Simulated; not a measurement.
The system is MgH2O2 (model structure).

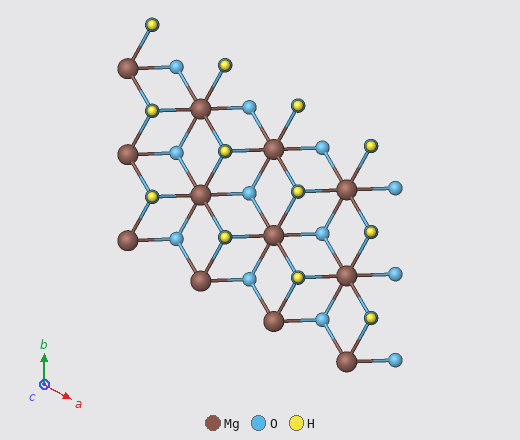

The structure (magnesium brown, oxygen blue, hydrogen yellow). 4×3×1 cells are drawn.

The cell holds 5 atoms: 1 Mg, 2 O and 2 H. Cell: a = 3.057 Å, b = 3.153 Å, c = 31.925 Å, α = 90.0°, β = 90.0°, γ = 119.0°. All Mn replaced by Mg in a single layer of MnH2O2. Vacuum lies along c.

```xyz
5
Lattice="3.0574 0.0044 0.0000 -1.5314 2.7566 0.0000 0.0000 0.0000 31.9254" Properties=species:S:1:pos:R:3
Mg    0.0354    0.0993   10.0274
O     1.5632    1.0211    8.9933
O     0.0335    1.9385   11.0616
H     1.5632    1.0215    8.0293
H     0.0341    1.9398   12.0256
```

Method: DFT, PBE, plane-wave PAW, default files, scalar-relativistic, independent-particle optical response without local fields. Settings: response mesh 14×14×1, line width 0.15 eV, cutoff 420 eV, fixed occupations, geometry relaxed. Values taken over the cell's volume include its vacuum. The atoms keep their fractional positions in the strained cell; they aren't relaxed. Excitons and phonon-assisted transitions are missing, and so are local fields; PBE gaps are as a rule too small, which pulls the onset down and the polarisability up.

Q: What does the calculation give for the absorbance of the free sheet against photon energy?

Light drives vertical transitions, so the absorption sets in only above the least direct gap, 3.20 eV, apart from the broadening. Distinct peaks of the absorbance of the free sheet (E ∥ x) stand at 12.80, 14.30 and 18.60 eV; the one at 12.8 eV is strongest. It passes 3 % of its top at 3.2 eV.

The absorbance of the free sheet has structure finer than the step of the table below, so its rows give means over 1 eV, whole bins alone (the curve runs from 0 to 20 eV). Peaks (eV: height): E ∥ x 12.8: 12.0, 14.3: 9.27, 18.6: 7.34; E ∥ y 12.4: 13.5, 18.6: 8.18.

Table of absorbance of the free sheet by photon energy; means over each step:

| photon energy (eV) | E ∥ x (%) | E ∥ y (%) |
| --- | --- | --- |
| 2 | 0 | 0 |
| 3 | 0.257 | 0.170 |
| 4 | 0.614 | 0.679 |
| 5 | 0.574 | 0.602 |
| 6 | 0.686 | 0.721 |
| 7 | 1.03 | 1.05 |
| 8 | 1.39 | 1.54 |
| 9 | 1.94 | 2.02 |
| 10 | 3.13 | 3.39 |
| 11 | 4.03 | 4.66 |
| 12 | 6.35 | 8.47 |
| 13 | 10.7 | 9.98 |
| 14 | 7.51 | 6.61 |
| 15 | 6.47 | 5.72 |
| 16 | 6.19 | 5.67 |
| 17 | 5.25 | 4.76 |
| 18 | 5.34 | 5.61 |
| 19 | 6.60 | 6.65 |

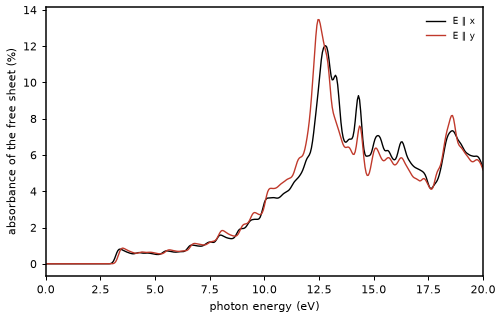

Absorbance of the free sheet against photon energy.

Cost of the run (SCF and optical response, PBE, MgH2O2, 5 atoms, k-mesh 10×10×1, cutoff 420 eV, dense mesh 14×14×1): 73 s of wall time on 4 threads of Intel Xeon Platinum 8488C (Sapphire Rapids), shared host.

[Logs are printed without paths, hosts, clocks, repeated set-up lines and the standing remarks that a program may print on its own settings, such as how far it seeks lower states.]

[Hosts, paths, dates, database ids (printed as entryN), source tags and the programs' standing remarks are cut or masked in the printed files.]
